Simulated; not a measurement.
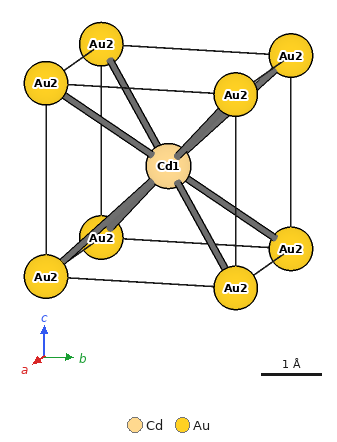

Figure 1. The structure as given in the input (ball-and-stick view of the cell of the calculation, seen slightly off an axis; atoms are numbered from 1 in the order of the input). Near neighbours in the crystal (not all of them lie inside the picture): Cd has 8 Au at 2.88 Å; Au has 8 Cd at 2.88 Å.

## Single-point calculation, with input and output: CdAu

CdAu (Pm-3m, 2 atoms in the cell), computed with DFT LDA, scalar-relativistic, plane waves, PAW, no spin polarisation.

The structure derives from an entry of the Crystallography Open Database. Figures and captions count atoms from 1; the log counts them from 0 in places.

**The input**
```yaml
crystal:
  lattice:
    - [3.32, 0.0, 0.0]
    - [0.0, 3.32, 0.0]
    - [0.0, 0.0, 3.32]
  atoms:
    - { symbol: Cd, position: [0.5, 0.5, 0.5] }
    - { symbol: Au, position: [0.0, 0.0, 0.0] }
basis:
  ecutwfc: 420
kpoints:
  mp_grid: { grid: [6, 6, 6] }
hamiltonian:
  xc: lda
scf:
  occupations: { method: gaussian, width: 0.1 }
output:
  forces: true
  stress: true
  eigenvalues: true
```

Launched with:
```bash
dft run input.yaml --threads 1 --pin off --max-ram 2560MiB --backend cpu --events-out ev --progress --plain --runs-dir out
```

**The program's output**
```
Engine: dft, aarch64-unknown-linux-gnu
Pseudopotentials: kind: paw
Pseudopotential: Cd, paw, valence charge 20, recommended cutoff 420 eV (normal), Cd.paw
Pseudopotential: Au, paw, valence charge 19, recommended cutoff 420 eV (normal), Au.paw
Functional definition: SPW92
  exchange = slater_x
  correlation = pw_c
Crystal: 2 atoms, lattice volume = 36.594 Å³
Basis set: ecut = 420 eV, 739 PW (Γ)
Bands: 24, of which v1, the nominal top of the filled ones, is band 20 counted from 1 (19 counted from 0)
Symmetry: 48 space group operations
Space group: Pm-3m (ITA 221), of the structure as read, at distance tolerance 3.3e-5 Å
k-points: 20 of 216
Non-local potential: Cd, projectors of the file, l = 0: 3, l = 1: 2, l = 2: 2, l = 3: 1
Non-local potential: Au, projectors of the file, l = 0: 3, l = 1: 2, l = 2: 2, l = 3: 1
PAW form: soft (Blöchl's): semilocal exchange-correlation on the pseudo side does not see the compensation charge
PAW frozen core: Cd, regenerated for the run's functional, and the local potential with it (the file was generated under x = pbe(κ = 0.804, μ = 0.2195149727645171), c = pbe(β = 0.06672455060314922))
PAW frozen core: Au, regenerated for the run's functional, and the local potential with it (the file was generated under x = pbe(κ = 0.804, μ = 0.2195149727645171), c = pbe(β = 0.06672455060314922))
PAW one-centre angular grid: Cd, 590 points (default); XC on 64 Gauss nodes
PAW one-centre angular grid: Au, 590 points (default); XC on 64 Gauss nodes
Initial density: superposition of atomic densities (neutral atoms: chi_scale 0, normalization atom), corrected by the library's trained network
Initial wavefunctions: pseudopotential atomic-orbital guess
Functional: x = slater, c = lda
SCF iter   1: F=—  HF=-20983.162688 eV  |F-HF|=—  |Δ(HF+E_count)|=         —  Δρ=9.11e-3  dr2=1.75e-2  ethr=1.77e-3  ⟨swp⟩=5.8  Hψ=1917  notcnv=0
preconditioner: auto → Resta (q_TF=auto, 2.757 Å⁻¹)  ε∞=6.3  [insulator: Δε(μ)=0.141 eV  Ē_g=12.823 eV  σ=0.100 eV  W_gap=0.50  n_scr=18 (ndim 8)  ℏωp=29.4 eV  f_vac=0.000  D(μ)=1.35/eV (n_scr^D=6)  ε∞_Penn≈6.3]
SCF iter   2: F=—  HF=-20983.158160 eV  |F-HF|=—  |Δ(HF+E_count)|=   4.53e-3  Δρ=3.32e-3  dr2=1.57e-3  ethr=4.48e-5  ⟨swp⟩=2.3  Hψ=913  notcnv=0
SCF iter   3: F=—  HF=-20983.157820 eV  |F-HF|=—  |Δ(HF+E_count)|=   3.39e-4  Δρ=1.16e-3  dr2=1.73e-4  ethr=4.02e-6  ⟨swp⟩=2.0  Hψ=569  notcnv=0  defer=1
SCF iter   4: F=—  HF=-20983.157802 eV  |F-HF|=—  |Δ(HF+E_count)|=   1.85e-5  Δρ=1.35e-4  dr2=7.08e-6  ethr=4.44e-7  ⟨swp⟩=2.1  Hψ=514  notcnv=0  defer=1
SCF iter   5: F=—  HF=-20983.157805 eV  |F-HF|=—  |Δ(HF+E_count)|=   3.81e-6  Δρ=5.22e-5  dr2=8.70e-7  ethr=1.81e-8  ⟨swp⟩=2.1  Hψ=700  notcnv=0  defer=1
SCF iter   6: F=-20983.157805 eV  HF=-20983.157805 eV  |F-HF|=2.29e-8  |Δ(HF+E_count)|=   2.14e-7  Δρ=1.17e-5  dr2=3.53e-8  ethr=2.56e-10  ⟨swp⟩=4.3  Hψ=2020  notcnv=0
SCF 1 converged in 6 iterations: F = -20983.157805 eV  dr2 = 3.53e-8
  greatest PAW one-centre occupation: 1.002 electrons in one spin orbital (limit 2), on the Au atom at site 1 (counted from 0), in its partial waves of l = 0
SCF converged after 6 iterations
Free energy (F): -20983.157805 eV
Harris-Foulkes:  -20983.157805 eV  (|F-HF|=2.29e-8)
Internal energy: -20983.151195 eV  (E = F + TS)
E sigma→0 (E₀):  -20983.154500 eV
Entropy (-TS):   -0.006610 eV (-3.305 meV/atom)
Fermi energy:    18.148655 eV
--- Per-component energies (eV) ---
  E_band       = -584.239060
  E_kinetic    = 1110.858138
  E_local      = -4466.434265  (includes V_loc(G=0)·N_el)
  E_nonlocal   = 120.523671
  E_hartree    = 2027.800340
  E_xc         = -403.273234
  E_vxc        = -497.760285  (∫ρ·V_xc dr)
  E_paw        = -13369.752778  (= ΣΔE_a)
  E_vpaw       = -907.041848  (= ΣTr[D̂ρ^β])
  E_aug_tail   = 0.001261  (compensation charges beyond the density's cutoff)
  E_ewald      = -6004.163616
  E_core_change = 1.289286  (= ΣΔE_core)
  E_smearing   = -0.006610  (= −TS)
  E_closure    = -0.000000  (closes the sum)
  Σ components = -20983.157805   (vs F -20983.157805, Δ=0.00e0)
--- Forces (eV/Å), atoms counted from 1 ---
  atom   1  Cd     0.00000000    -0.00000000    -0.00000000
  atom   2  Au    -0.00000000    -0.00000000     0.00000000
  max |Σ_I F_I| component: 1.13e-28 eV/Å
--- Stress (GPa, compression-positive) ---
       -4.145845       0.000000       0.000000
        0.000000      -4.145845       0.000000
        0.000000       0.000000      -4.145845
  P = ⅓ Tr σ = -4.1458 GPa (-41.458 kbar)
--- Band table (eV; the first three rows and the last of 20) ---
  k-point 0: bands = ["-87.9349", "-84.4983", "-45.6313", "-45.6313", "-45.6313", "-39.2398", "-39.2398", "-39.2398", "8.2839", "8.6420", "8.6420", "9.4035", "9.4035", "9.4035", "13.1380", "13.1380", "14.4616", "14.4616", "14.4616", "22.8296", "22.8296", "22.8296", "26.2044", "30.1151"]
  k-point 1: bands = ["-87.9348", "-84.4982", "-45.6334", "-45.6311", "-45.6311", "-39.2449", "-39.2396", "-39.2396", "8.6906", "8.7116", "8.8402", "9.3749", "9.3749", "9.4420", "13.0563", "13.2532", "14.1739", "14.1739", "14.4022", "20.2270", "23.7005", "23.7005", "27.4896", "29.9205"]
  k-point 2: bands = ["-87.9346", "-84.4980", "-45.6376", "-45.6307", "-45.6307", "-39.2552", "-39.2391", "-39.2391", "8.8601", "9.0431", "9.3196", "9.3196", "9.5215", "10.0558", "12.8829", "13.4242", "13.6788", "13.6788", "14.2808", "16.9733", "25.9206", "25.9206", "28.0138", "29.5068"]
  k-point 19: bands = ["-87.9338", "-84.4973", "-45.6384", "-45.6384", "-45.6384", "-39.2571", "-39.2571", "-39.2571", "8.9175", "8.9175", "8.9175", "9.8633", "9.8633", "12.3126", "12.3126", "12.3126", "14.9018", "14.9018", "19.9381", "20.1906", "22.0741", "22.0741", "22.0741", "23.4705"]
```

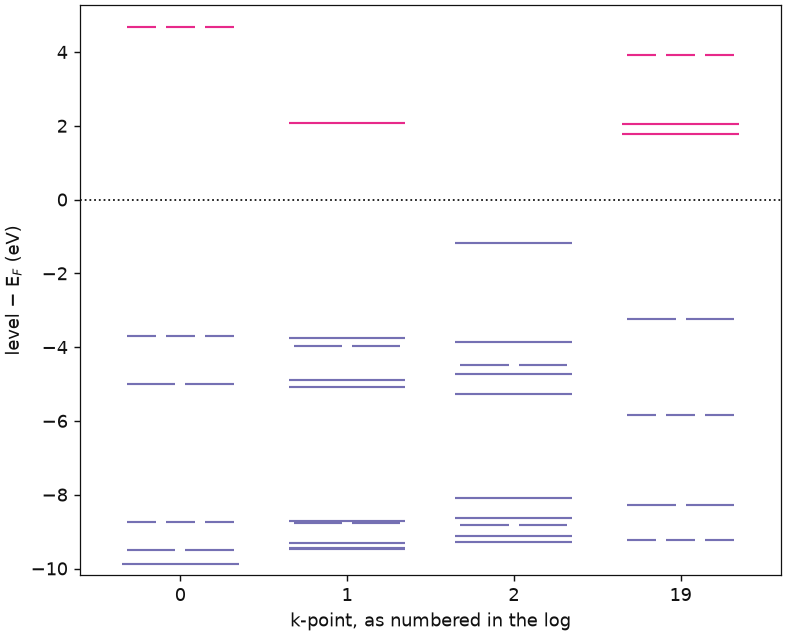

Figure 2. Kohn–Sham levels near the Fermi level (dotted) at the few k-points that the log prints; levels within 0.02 eV of each other stand side by side. The system is metallic on the full mesh.

**Results in brief**

| quantity | value |
| --- | --- |
| outcome | converged |
| space group (tolerance 0.01 Å) | Pm-3m (221) |
| electrons treated | 39 |
| free energy | −20983.1578 eV |
| Fermi energy | 18.149 eV |
| gap on the k-point mesh | none (metallic) |
| pressure | −4.15 GPa |
| largest force (length of the vector) | under 0.001 eV/Å |
| hardware | 1 thread of an Arm (aarch64) CPU, shared host |
| wall time | 1 s |
| peak memory | 0.28 GiB |

Spin–orbit coupling is left out, which matters for Au.
